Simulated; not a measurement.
## TiAu (Pm-3m): following an unstable mode

Which phase does TiAu (Pm-3m) fall into along its unstable mode, and how much energy does it gain?

Program: an electronic-structure code. Level of theory: DFT PBEsol, scalar-relativistic, plane waves, PAW; PAW set soft_1. Results are calculated unless marked as measured.

### 1. The starting structure

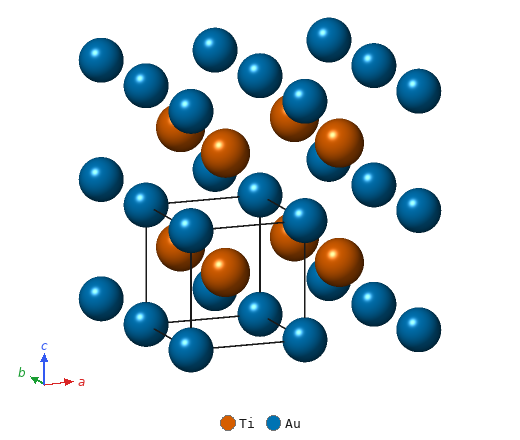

The starting structure, seen slightly off an axis (titanium orange, gold blue). 2×2×2 cells are drawn. Some periodic images of atoms are drawn too.

### 2. Phonons on a q mesh

The cell comes from relaxations at this level that are not shown. Stability and thermal properties need the whole zone. Linear response on a 4×4×4 q mesh gives force constants as far as a supercell of that size would.

Input file input.yaml:

```yaml
crystal:
  lattice:
    - [3.2221917161, 0.0, 0.0]
    - [0.0, 3.2221917161, 0.0]
    - [0.0, 0.0, 3.2221917161]
  atoms:
    - { symbol: Ti, position: [0.5, 0.5, 0.5], spin: 0.53 }
    - { symbol: Au, position: [0.0, 0.0, 0.0] }
kpoints:
  mp_grid: { grid: [16, 16, 16] }
hamiltonian:
  xc: pbesol
  pseudopotentials: { kind: paw, paw: { folder: soft_1 }, xc_functional: pbe }
scf:
  occupations: { method: gaussian, width: 0.15 }
output:
  eigenvalues: true
  populations: true
magnetization:
  spin_polarized: true
phonons:
  method: dfpt
  qmesh: [4, 4, 4]
  temperatures: { t_max: 1000, t_step: 50 }
  qpath:
    path:
      - [[0.0, 0.0, 0.0], [0.0, 0.5, 0.0], [0.5, 0.5, 0.0], [0.0, 0.0, 0.0], [0.5, 0.5, 0.5], [0.0, 0.5, 0.0]]
      - [[0.5, 0.5, 0.5], [0.5, 0.5, 0.0]]
    npoints: 10
```

Run with:

```sh
$ dft run input.yaml --threads 4 --pin off --max-ram 10240MiB --backend cpu --events-out ev --progress --plain --runs-dir out
```

Numbers of over 12 decimals in the logs are rounded to 6 here.

The log of the run:

```text
Engine: dft, x86_64-unknown-linux-gnu
Pseudopotentials: kind: paw
Pseudopotential: Ti, paw, valence charge 12, recommended cutoff 420 eV (normal), soft_1/Ti.paw
Pseudopotential: Au, paw, valence charge 19, recommended cutoff 420 eV (normal), soft_1/Au.paw
Functional definition: PBEsol
  exchange = pbesol_x
  correlation = pbesol_c
Crystal: 2 atoms, lattice volume = 33.454 Å³
Basis set: ecut = 420 eV, 619 PW (Γ), exchange–correlation on 48×48×48 points (8 copies of the dense FFT grid, shifted against one another)
Bands: 20, of which v1, the nominal top of the filled ones, is band 16 counted from 1 (15 counted from 0)
Symmetry: 48 space group operations
Space group: Pm-3m (ITA 221), of the structure as read, at distance tolerance 3.2e-5 Å
Magnetic group: BNS 221.92 (UNI 1594), of the structure as read, at distance tolerance 3.2e-5 Å
k-points: 165 of 4096
Non-local potential: Ti, projectors of the file, l = 0: 3, l = 1: 2, l = 2: 3, l = 3: 1
Non-local potential: Au, projectors of the file, l = 0: 3, l = 1: 2, l = 2: 2, l = 3: 1
PAW form: soft (Blöchl's): semilocal exchange-correlation on the pseudo side does not see the compensation charge
PAW frozen core: Ti, regenerated for the run's functional, and the local potential with it (the file was generated under x = pbe(κ = 0.804, μ = 0.219515), c = pbe(β = 0.066725))
PAW frozen core: Au, regenerated for the run's functional, and the local potential with it (the file was generated under x = pbe(κ = 0.804, μ = 0.219515), c = pbe(β = 0.066725))
PAW one-centre angular grid: Ti, 590 points (default); XC on 64 Gauss nodes
PAW one-centre angular grid: Au, 590 points (default); XC on 64 Gauss nodes
Initial density: superposition of atomic densities (chi_scale 0.1, normalization cell, long waves kept (reshape's long-wave potential 0.00 eV rms))
Starting moments: Σ|m| = 0.53 μB on 1 of 2 sites
Initial wavefunctions: pseudopotential atomic-orbital guess
Functional: x = pbesol(κ = 0.804, μ = 0.123457), c = pbesol(β = 0.046)
SCF 1 converged in 14 iterations: F = -15483.447733 eV  dr2 = 4.74e-12
  greatest PAW one-centre occupation: 1.000 electrons in one spin orbital (limit 2), on the Au atom at site 1 (counted from 0), in its partial waves of l = 0
a single point of the input's cell can leave the moments in the input for a lower state (scf.lower_state_search): this run first made a single point of its cell. This run's own SCFs start from the density of the state that the single point found, with the moments in the input. The single point stayed on the moments in the input.
Initial density: read from a saved state, or passed on in memory by an earlier SCF of this step, an earlier step, the calling program or the single point that the run made first
Stability of the state it starts from, as read at its close in the collinear treatment: not read negative (Ritz values of 1 − χ₀K, real part plus size of imaginary part, from 0.30 to 0.39, by its mixing steps under the symmetry group of the SCF that read it); its run was given moments
Starting moments: Σ|m| = 0.53 μB on 1 of 2 sites; this step starts from the density that it was given
iter 1 solved again at ethr=2.87e-9 eV; its pass at ethr=3.10e-3 eV (dr2=8.91e-7 eV) is discarded
SCF iter   1: F=—  HF=-15483.447732 eV  |F-HF|=—  |Δ(HF+E_count)|=         —  Δρ=2.12e-7 (↑2.12e-7 ↓1.99e-7)  dr2=5.49e-12  dr2_m=1.06e-11  M=0.667 μB ∫|m|=0.669 μB  β_m=0.65  ethr=2.87e-9  ⟨swp⟩=3.8  Hψ=47235  notcnv=0
eigensolver tolerance schedule: the retry pair's looser diagonalisation over-reported the residual by 162318.65 of it (diagonalisation noise at 0.18 of the residual, at the tolerance the schedule requests for it); recorded, not acted on — ethr = c·dr2/N_el stays at c = 1.0e-1
preconditioner: auto → none  [metal: Δε(μ)=0.005 eV  Ē_g=6.106 eV  σ=0.150 eV  W_gap=0.02  n_scr=6 (ndim 8)  ℏωp=24.9 eV  f_vac=0.000  D(μ)=2.94/eV (n_scr^D=32)]
SCF iter   2: F=—  HF=-15483.447733 eV  |F-HF|=—  |Δ(HF+E_count)|=   5.30e-8  Δρ=1.47e-7 (↑1.43e-7 ↓1.47e-7)  dr2=7.53e-12  dr2_m=4.35e-12  M=0.667 μB ∫|m|=0.669 μB  β_m=0.54  ethr=1.00e-12  ⟨swp⟩=2.6  Hψ=12277  notcnv=0
SCF iter   3: F=-15483.447733 eV  HF=-15483.447733 eV  |F-HF|=5.46e-12  |Δ(HF+E_count)|=    0.00e0  Δρ=8.14e-8 (↑4.76e-8 ↓8.14e-8)  dr2=4.01e-12  dr2_m=8.30e-13  M=0.667 μB ∫|m|=0.669 μB  ethr=1.00e-12  ⟨swp⟩=4.0  Hψ=26781  notcnv=0
SCF 2 converged in 3 iterations: F = -15483.447733 eV  dr2 = 4.01e-12
iter 1 solved again at ethr=4.93e-9 eV; its pass at ethr=3.10e-3 eV (dr2=1.53e-6 eV) is discarded
SCF iter   1: F=—  HF=-15483.447733 eV  |F-HF|=—  |Δ(HF+E_count)|=         —  Δρ=1.35e-7 (↑1.25e-7 ↓1.35e-7)  dr2=1.65e-11  dr2_m=1.02e-12  M=0.667 μB ∫|m|=0.669 μB  β_m=0.30  ethr=4.93e-9  ⟨swp⟩=3.3  Hψ=45650  notcnv=0
eigensolver tolerance schedule: the retry pair's looser diagonalisation over-reported the residual by 92645.61 of it (diagonalisation noise at 0.17 of the residual, at the tolerance the schedule requests for it); recorded, not acted on — ethr = c·dr2/N_el stays at c = 1.0e-1
SCF iter   2: F=—  HF=-15483.447733 eV  |F-HF|=—  |Δ(HF+E_count)|=   9.38e-9  Δρ=1.26e-7 (↑1.26e-7 ↓8.48e-8)  dr2=1.34e-11  dr2_m=9.95e-13  M=0.667 μB ∫|m|=0.669 μB  β_m=0.24  ethr=1.00e-12  ⟨swp⟩=2.8  Hψ=13036  notcnv=0
SCF iter   3: F=-15483.447733 eV  HF=-15483.447733 eV  |F-HF|=3.64e-12  |Δ(HF+E_count)|=  1.82e-12  Δρ=6.07e-8 (↑6.00e-8 ↓6.07e-8)  dr2=8.11e-13  dr2_m=7.65e-13  M=0.667 μB ∫|m|=0.669 μB  ethr=1.00e-12  ⟨swp⟩=1.3  Hψ=14787  notcnv=0
SCF 3 converged in 3 iterations: F = -15483.447733 eV  dr2 = 8.11e-13
phonons: the bands overlap, so this run is a metal and interpolates without the dipole-dipole term. If the crystal is really an insulator or semiconductor, its LO-TO splitting is missing
NSCF: frozen V_eff on 165 k-points
WARN: eigensolver did not converge in 2 slots of this pass, the one above among them; of largest residual over every band (σ=↑ k=164): 1 band(s) unlocked (lowest unlocked band 19, counted from 0; max residual 9.15e-6 eV among the unlocked bands, 9.15e-6 eV over every band); of lowest unlocked band (σ=↑ k=164): band 19
NSCF: frozen V_eff on 405 k-points
DFPT response loops at q = (0, 0, 0) (fractional): preconditioner auto → Kerker (q_TF=auto, 2.694 Å⁻¹) (partly filled bands, converged f_vac=0.000); β = 1.00, the filter's whole step (`scf.mixing.beta` (0.30) is not read by the response loops under this deck's `scf.mixing.preconditioner`; to damp them name `kerker` or `kerker_dos`, under which they read `scf.mixing.beta`, and type it under 1.00, their step now; both keys bind the ground state too); Broyden in place of MSR1
NSCF: frozen V_eff on 2592 k-points
DFPT response loops at q = (0, 0, 0.25) (fractional): mixed as the last ones told, above
NSCF: frozen V_eff on 1458 k-points
DFPT response loops at q = (0, 0, -0.5) (fractional): mixed as the last ones told, above
NSCF: frozen V_eff on 4608 k-points
DFPT response loops at q = (0, 0.25, 0.25) (fractional): mixed as the last ones told, above
NSCF: frozen V_eff on 2592 k-points
DFPT response loops at q = (0, 0.25, -0.5) (fractional): mixed as the last ones told, above
NSCF: frozen V_eff on 1458 k-points
DFPT response loops at q = (0, -0.5, -0.5) (fractional): mixed as the last ones told, above
NSCF: frozen V_eff on 4352 k-points
DFPT response loops at q = (0.25, 0.25, 0.25) (fractional): mixed as the last ones told, above
NSCF: frozen V_eff on 4608 k-points
DFPT response loops at q = (0.25, 0.25, -0.5) (fractional): mixed as the last ones told, above
NSCF: frozen V_eff on 2592 k-points
DFPT response loops at q = (0.25, -0.5, -0.5) (fractional): mixed as the last ones told, above
NSCF: frozen V_eff on 810 k-points
DFPT response loops at q = (-0.5, -0.5, -0.5) (fractional): mixed as the last ones told, above
SCF converged after 3 iterations
Magnetization: 0.6675 μB (15.8337 up, 15.1663 down)
Absolute magnetization: 0.6687 μB (∫|ρ↑−ρ↓|, with the PAW one-centre terms)
Spin contamination: 0.0043 ħ² per cell (⟨S²⟩ above its minimum at these occupations)
Per-site moments (μB) at R_I (Å): [(0.478628, 1.151081), (0.057815, 1.151081)]
Free energy (F): -15483.447733 eV
Harris-Foulkes:  -15483.447733 eV  (|F-HF|=5.46e-12)
Internal energy: -15483.414677 eV  (E = F + TS)
E sigma→0 (E₀):  -15483.431205 eV
Entropy (-TS):   -0.033055 eV (-16.528 meV/atom)
Fermi energy:    17.746605 eV
--- Per-component energies (eV) ---
  E_band       = -387.770645
  E_kinetic    = 857.019348
  E_local      = -2664.153947  (includes V_loc(G=0)·N_el)
  E_nonlocal   = 160.312967
  E_hartree    = 1117.348699
  E_xc         = -330.371099
  E_vxc        = -407.402124  (∫ρ·V_xc dr)
  E_paw        = -10605.324413  (= ΣΔE_a)
  E_vpaw       = -568.245705  (= ΣTr[D̂ρ^β])
  E_aug_tail   = 0.001491  (compensation charges beyond the density's cutoff)
  E_ewald      = -4018.696635
  E_core_change = 0.448912  (= ΣΔE_core)
  E_smearing   = -0.033055  (= −TS)
  E_closure    = -0.000000  (closes the sum)
  Σ components = -15483.447733   (vs F -15483.447733, Δ=0.00e0)
--- Band table (eV; the first three rows and the last of 330) ---
  k-point 0 ↑: bands = [... 12 lower, 13.3122, 13.3122, 17.8020, 17.8020, 19.6662, 19.6662, 19.6662, 24.5060]
  k-point 1 ↑: bands = [... 12 lower, 13.2963, 13.3234, 17.7614, 17.8143, 19.5572, 19.5572, 19.6452, 24.1297]
  k-point 2 ↑: bands = [... 12 lower, 13.2512, 13.3555, 17.6447, 17.8385, 19.2810, 19.2810, 19.5853, 23.2300]
  k-point 164 ↓: bands = [... 12 lower, 14.4951, 15.8773, 15.8773, 15.8773, 20.2309, 20.4108, 20.4108, 25.5831]
--- Phonons (Γ-DFPT): 2 representative perturbations + reference (Σ response iterations 6) ---
  ASR residual: 5.234e-5 → 0.000e0 eV/Å²; symmetrization residual: 5.441e-7 eV/Å²
  ASR residual per site (eV/Å²): 2.19e-5 5.23e-5
  Γ frequencies (cm⁻¹): 0.00 0.00 0.00 140.04 140.04 140.04
--- Phonons (arbitrary-q DFPT): 10 irreducible q on the 4×4×4 mesh ---
  q = [0.0000, 0.0000, 0.0000] (star 1, of the zone-centre solve; hermiticity 3.92e-7, symmetrization 1.02e-11): -0.00 0.00 0.00 140.04 140.04 140.04
  q = [0.0000, 0.0000, 0.2500] (star 6, 4 solved perturbations in 4032 linear systems a pass and spin channel, the states on 1296 of 4096 k-point pairs; hermiticity 1.75e-6, symmetrization 1.21e-12): 44.64 44.64 58.50 157.92 157.92 186.36
  q = [0.0000, 0.0000, -0.5000] (star 3, 4 solved perturbations in 2268 linear systems a pass and spin channel, the states on 729 of 4096 k-point pairs; hermiticity 1.25e-13, symmetrization 2.54e-13): 50.97 51.65 51.65 183.43 183.43 224.35
  q = [0.0000, 0.2500, 0.2500] (star 12, 4 solved perturbations in 7056 linear systems a pass and spin channel, the states on 2304 of 4096 k-point pairs; hermiticity 2.88e-6, symmetrization 3.67e-13): -45.63 45.67 54.25 158.54 191.44 203.58
  q = [0.0000, 0.2500, -0.5000] (star 12, 6 solved perturbations on 1296 of 4096 k-point pairs; hermiticity 1.14e-6, symmetrization 4.93e-14): -67.36 -19.43 42.17 165.03 205.13 220.61
  q = [0.0000, -0.5000, -0.5000] (star 3, 4 solved perturbations in 2268 linear systems a pass and spin channel, the states on 729 of 4096 k-point pairs; hermiticity 3.58e-7, symmetrization 2.09e-12): -80.84 -80.84 30.06 144.29 220.00 220.00
  q = [0.2500, 0.2500, 0.2500] (star 8, 2 solved perturbations on 2176 of 4096 k-point pairs; hermiticity 2.99e-7, symmetrization 1.94e-12): -27.00 32.52 32.52 194.19 194.19 195.82
  q = [0.2500, 0.2500, -0.5000] (star 12, 4 solved perturbations in 7056 linear systems a pass and spin channel, the states on 2304 of 4096 k-point pairs; hermiticity 1.38e-6, symmetrization 7.78e-13): -69.25 -35.10 59.65 190.73 199.95 215.99
  q = [0.2500, -0.5000, -0.5000] (star 6, 4 solved perturbations in 4032 linear systems a pass and spin channel, the states on 1296 of 4096 k-point pairs; hermiticity 1.31e-6, symmetrization 1.15e-12): -52.21 -52.21 49.25 175.94 211.85 211.85
  q = [-0.5000, -0.5000, -0.5000] (star 1, 2 solved perturbations on 405 of 4096 k-point pairs; hermiticity 5.49e-13, symmetrization 2.97e-12): 43.33 43.33 43.33 205.69 205.69 205.69
  sum rule: each row above includes the acoustic sum rule's correction from the zone centre's row sums; it moved no ω² by more than (0.35 cm⁻¹)²
  mesh force constants: q→R imaginary residual 4.48e-18; ASR residual 5.234e-5 → 0.000e0 eV/Å²; symmetrization residual 7.105e-15 eV/Å²
  interpolated dispersion: 62 rows × 6 modes
  density of states and harmonic sums: on the 20×20×20 q-mesh, interpolated from the force constants of a 4×4×4 supercell (no non-analytic term)
  largest difference from the sums on the solved wave vectors: F 3.16e-2 eV, S 3.72e-5 and C_V 6.15e-6 eV/K
  zero-point energy: 0.040255 eV/cell   skipped modes (ω ≤ 0): 355, of them read as no rigid motion or as one in doubt: 352 (1.326e0 modes/cell left out, lowest -80.84 cm⁻¹)   left out of the sums: 2.21e-1 of the cell's modes: C_V's classical limit lies that fraction below 3 k_B per atom; for a crystal, a wire or a layer, F and S can be off by more, and a phonons.interpolated_qmesh denser along its periods is the remedy for the sampling
--- Löwdin populations: 2 sites ---
  site symbol       q [e]    m [muB]
     0     Ti     11.8533     0.6080
     1     Au     18.7186     0.0294
  spilling = 0.013810 (of n_electrons = 31.000000)
```

The job ended after 32 min (4 threads of Intel Xeon Platinum 8259CL at 2.50GHz (Skylake/Cascade Lake), shared host; peak memory 6.5 GiB; 2 h of CPU time).

Reading the cycles: dr2 is the Hartree energy of the density residual (eV), the measure of convergence; HF is the Harris–Foulkes estimate of the energy, which meets the free energy F at convergence.

This step gave:

```
magnetization                                           : 0.6675 μB
absolute magnetization                                  : 0.6687 μB
site moments                                            : 0.4786, 0.05782 μB
volume per atom                                         : 16.73 Å³
gap on the k-mesh                                       : 0 eV
sum-rule residual before enforcement                    : 5.23e-5 eV/Å²
lowest frequency on the path                            : -80.84 cm⁻¹
point group                                             : m-3m
highest frequency on the path or at a solved wavevector : 224.4 cm⁻¹
highest optical mode at the zone centre (no LO-TO term) : 140.0 cm⁻¹
lowest optical zone-centre mode                         : 140.0 cm⁻¹
lowest mode on the q mesh (acoustic modes at Γ apart)   : -80.84 cm⁻¹
```

Frequencies (cm⁻¹) solved at each irreducible wavevector; negative means imaginary. Frequencies by wavevector, by row:

```
q in reciprocal lattice units  star  mode 1  mode 2  mode 3  mode 4  mode 5  mode 6
                        0 0 0     1       0       0       0     140     140     140
                     0 0 0.25     6    44.6    44.6    58.5   157.9   157.9   186.4
                     0 0 -0.5     3      51    51.6    51.6   183.4   183.4   224.3
                  0 0.25 0.25    12   -45.6    45.7    54.2   158.5   191.4   203.6
                  0 0.25 -0.5    12   -67.4   -19.4    42.2     165   205.1   220.6
                  0 -0.5 -0.5     3   -80.8   -80.8    30.1   144.3     220     220
               0.25 0.25 0.25     8     -27    32.5    32.5   194.2   194.2   195.8
               0.25 0.25 -0.5    12   -69.2   -35.1    59.6   190.7   199.9     216
               0.25 -0.5 -0.5     6   -52.2   -52.2    49.2   175.9   211.8   211.8
               -0.5 -0.5 -0.5     1    43.3    43.3    43.3   205.7   205.7   205.7
```

Interpolated from a 4×4×4 q mesh. Phonon branches along the path, in cm⁻¹:

```
    point  branch 1  branch 2  branch 3  branch 4  branch 5  branch 6
        Γ         0         0         0       140       140       140
        X        51        52        52       183       183       224
        M       -81       -81        30       144       220       220
        Γ         0         0         0       140       140       140
        R        43        43        43       206       206       206
        X        51        52        52       183       183       224
jump to R        43        43        43       206       206       206
        M       -81       -81        30       144       220       220
```

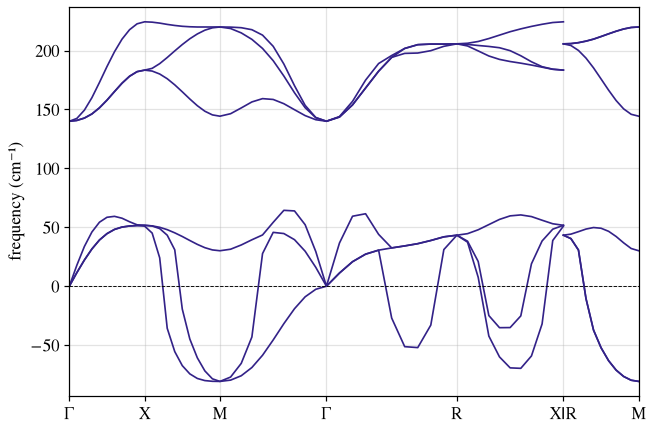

Phonon branches along the path.

Symmetry leaves 10 wavevectors to solve. The lowest mode among them, the acoustic zeros apart, lies at q = (0, -0.5, -0.5) and is imaginary, 80.8i cm⁻¹, so the energy falls along it.

### 3. The mode frozen in, largest atomic shift 0 Å

The mode followed lies at q = (0, -0.5, -0.5) with frequency 80.8i cm⁻¹ and is 2-fold degenerate, the softest among the wavevectors solved. At small amplitude the distorted cell has space group no. 51 by a symmetry search on the positions. The undistorted cell that holds it gives the zero of energy on the same k mesh.

System of this step: TiAu. It takes space group Pm-3m (No. 221, cubic). The conventional cell has a = 3.222 Å, b = 3.222 Å, c = 3.222 Å, α = 90.00°, β = 90.00°, γ = 90.00°. Nearest to Ti lie 8 Au at 2.79 Å. Au has 8 Ti at 2.79 Å nearest. Farther neighbours are not listed.

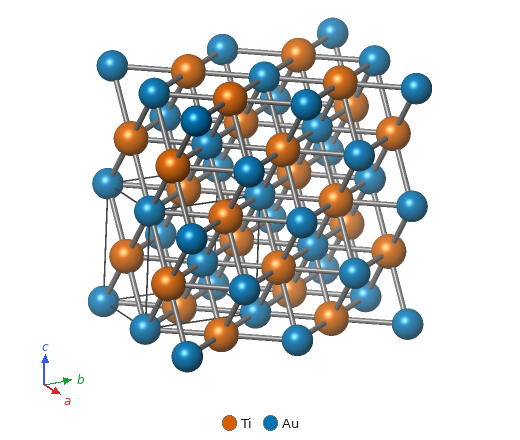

The cell of this step (titanium orange, gold blue). 2×2×2 cells are drawn. Some periodic images of atoms are drawn too.

input.yaml, the sections that differ from step 2:

```yaml
crystal:
  lattice:
    - [-3.2221917161, 0.0, 0.0]
    - [0.0, -3.2221917161, -3.2221917161]
    - [0.0, -3.2221917161, 3.2221917161]
  atoms:
    - { symbol: Ti, position: [0.5, 0.0, 0.5], spin: 0.53 }
    - { symbol: Ti, position: [0.5, 0.5, 0.0], spin: 0.53 }
    - { symbol: Au, position: [0.0, 0.5, 0.5] }
    - { symbol: Au, position: [0.0, 1.0, 0.0] }
kpoints:
  mp_grid: { grid: [14, 10, 10] }
output:
  forces: true
  stress: true
  eigenvalues: true
  populations: true
# hamiltonian, scf, magnetization: as in step 2
# phonons: removed
```

The log of the run:

```text
[...]
Crystal: 4 atoms, lattice volume = 66.909 Å³
Basis set: ecut = 420 eV, 1275 PW (Γ), exchange–correlation on 48×64×64 points (8 copies of the dense FFT grid, shifted against one another)
Bands: 38, of which v1, the nominal top of the filled ones, is band 31 counted from 1 (30 counted from 0)
Symmetry: 32 space group operations
[...]
k-point 167 ↓: bands = [... 27 lower, 15.7487, 17.4944, 17.4944, 17.4952, 17.4952, 18.8153, 18.8153, 19.9673, ... 3 higher]
--- Löwdin populations: 4 sites ---
  site symbol       q [e]    m [muB]
     0     Ti     11.8530     0.6220
     1     Ti     11.8530     0.6220
     2     Au     18.7181     0.0317
     3     Au     18.7181     0.0317
  spilling = 0.013834 (of n_electrons = 62.000000)
[key lines of the parts left out:]
SCF converged after 12 iterations
Magnetization: 1.3678 μB (31.6839 up, 30.3161 down)
Free energy (F): -30966.895346 eV
Fermi energy:    17.750012 eV
P = ⅓ Tr σ = -0.0022 GPa (-0.022 kbar)
```

Elapsed: 32 s, on 4 threads; peak memory 0.91 GiB.

Numbers from this step:

```
magnetization                    : 1.368 μB
absolute magnetization           : 1.370 μB
site moments                     : 0.4886, 0.4886, 0.06078, 0.06078 μB
pressure                         : -0.002223 GPa
energy from the undistorted cell : 0 meV/atom
```

The cell carries a net spin moment of 1.37 μB and an absolute one of 1.37 μB.

(Continued in part 2 of 3.)

[Logs are printed without paths, hosts, clocks, repeated set-up lines and the standing remarks that a program may print on its own settings, such as how far it seeks lower states.]

[Hosts, paths, dates, database ids (printed as entryN), source tags and the programs' standing remarks are cut or masked in the printed files.]
